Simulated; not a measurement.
```xyz
15
Lattice="4.9937 0.0000 0.0000 -2.4968 4.3247 0.0000 0.0000 0.0000 40.6264" Properties=species:S:1:pos:R:3 pbc="T T T"
Rb    0.0000    2.8831    4.2560
Rb    0.0000    0.0000   17.7980
Rb    2.4969    1.4415   31.3400
Rb    0.0000    2.8831    9.2864
Rb    0.0000    0.0000   22.8284
Rb    2.4969    1.4415   36.3704
Rb    0.0000    0.0000    0.0000
Rb    2.4969    1.4415   13.5420
Rb    0.0000    2.8831   27.0844
In    2.4969    1.4415    6.7753
In    0.0000    2.8831   20.3173
In    0.0000    0.0000   33.8593
In    0.0000    0.0000    6.7671
In    2.4969    1.4415   20.3091
In    0.0000    2.8831   33.8511
```

Space group R-3m; computed without spin polarisation.

Theory: DFT PBEsol, scalar-relativistic, plane waves, PAW.

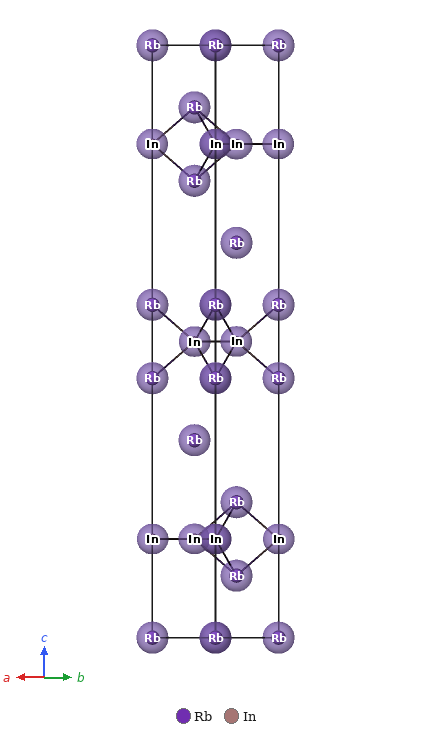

Rb₃In₂. Isosurface of the valence charge density (pseudo) at 0.4 e/Å³ (purple), seen along [110]. Sticks mark near contacts.

The density is the valence pseudo-density of a PAW calculation; it isn't the true density close to the nuclei.

Q: Which contacts does the surface bridge?

A: At this value the density breaks into separate islands; it holds about 70 % of the electrons treated as valence (semicore included). It bridges none of the near contacts. It is pinched off along the sampled In–In (2.88 Å) and Rb–In (3.82 Å) contacts. On the grid the lowest density along these lines, outside the cores, is 0.27 e/Å³ (In–In, 2.88 Å) and 0.05 e/Å³ (Rb–In, 3.82 Å).

The PBEsol cell relaxation behind this (5 atoms in its input) needed 10 min on one thread of Arm Neoverse V2, with a peak memory of 1.2 GiB. Command: `dft run input.yaml --threads 1 --pin off --max-ram 2560MiB --backend cpu --events-out ev --progress --plain --runs-dir out`. The host was shared with other jobs. The program was a development build.
